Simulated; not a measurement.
# Charge states of Tl_Al in AlN

Tl on an Al site (Tl_Al) in AlN (P6₃mc), in a supercell of 72 atoms, by r²SCAN. Formation energies are given with chemical potentials of the pure elements. For Al that is the Al-rich limit. Other conditions shift all charge states alike, by an amount that depends on the compounds of Tl too. The solid line is the lowest formation energy, dotted lines continue each charge state, and the slope is the charge.

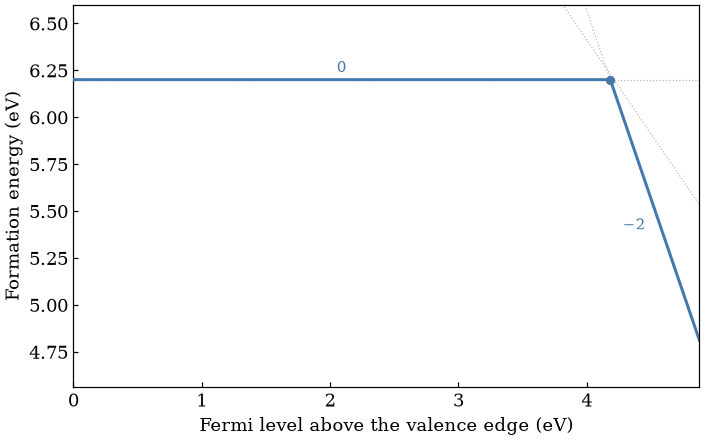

As the Fermi level rises through the gap, the lowest state goes 0 → −2. The transition level is ε(0/−2) = 4.18 eV above the valence edge. −1 is never the lowest state: the defect goes from 0 straight to −2, which is called negative-U behaviour.

```
charge state  formation energy at the valence edge (eV)  at the conduction edge (eV)
           0                                       6.20                         6.20
          −1                                      10.41                         5.53
          −2                                      14.57                         4.81
```

Charge states from +1 to −2 were run. In charge state +1 carriers would sit in a band of the host, so it is left out. The corrections for finite cell size reach 0.31 eV. The gap is 4.88 eV in r²SCAN, as a rule still less than the measured one. The chemical potential of Tl is that of the pure element; where a compound with the host's elements holds it more firmly, the true limit is lower, which raises all these energies alike and leaves the levels alone.

Values given without a source come from calculations.

Wall times in the study that this comes from, which may hold more runs than are used here, all on 4 threads of Arm Neoverse V2, shared host:

| run | level | formula | atoms | charge | k-mesh | cutoff | runs | wall time |
| --- | --- | --- | --- | --- | --- | --- | --- | --- |
| relaxation of atoms | r2SCAN | Al35TlN36 | 72 | -2 | 1×1×1 | 500 eV | 1 | 2.3 min |
| relaxation of atoms | r2SCAN, spin-polarised | Al35TlN36 | 72 | -1 | 1×1×1 | 500 eV | 1 | 6.1 min |
| relaxation of atoms | r2SCAN | Al35TlN36 | 72 | 0 | 1×1×1 | 500 eV | 1 | 74 s |
| relaxation of atoms | r2SCAN, spin-polarised | Al35TlN36 | 72 | 0 | 1×1×1 | 500 eV | 1 | 3.7 min |
| relaxation of atoms | r2SCAN, spin-polarised | Al35TlN36 | 72 | +1 | 1×1×1 | 500 eV | 2 | 3.5 to 3.9 min each |
| relaxation of atoms and bands | r2SCAN | AlN | 8 | 0 | 3×3×1 | 500 eV | 1 | 11 s |
| SCF, from a saved state | r2SCAN | Al35TlN36 | 72 | -2 | 2×2×2 | 500 eV | 1 | 82 s |
| SCF, from a saved state | r2SCAN | Al35TlN36 | 72 | 0 | 2×2×2 | 500 eV | 5 | 66 to 80 s each |
| SCF and fields at the nuclei, from a saved state | r2SCAN, spin-polarised | Al35TlN36 | 72 | -1 | 2×2×2 | 500 eV | 1 | 3.6 min |
| SCF and fields at the nuclei, from a saved state | r2SCAN, spin-polarised | Al35TlN36 | 72 | 0 | 2×2×2 | 500 eV | 1 | 3.4 min |
| SCF and fields at the nuclei, from a saved state | r2SCAN, spin-polarised | Al35TlN36 | 72 | +1 | 2×2×2 | 500 eV | 2 | 3.7 to 4.1 min each |
| SCF and bands | r2SCAN | AlN | 8 | 0 | 6×6×2 | 500 eV | 1 | 7.5 s |
| place-levels (post-processing) | r2SCAN | Al35TlN36 | 72 | 0 | – | – | 1 | 0.59 s |

Each time is that of one step. Some steps read the files of earlier runs, which need not all be listed here.
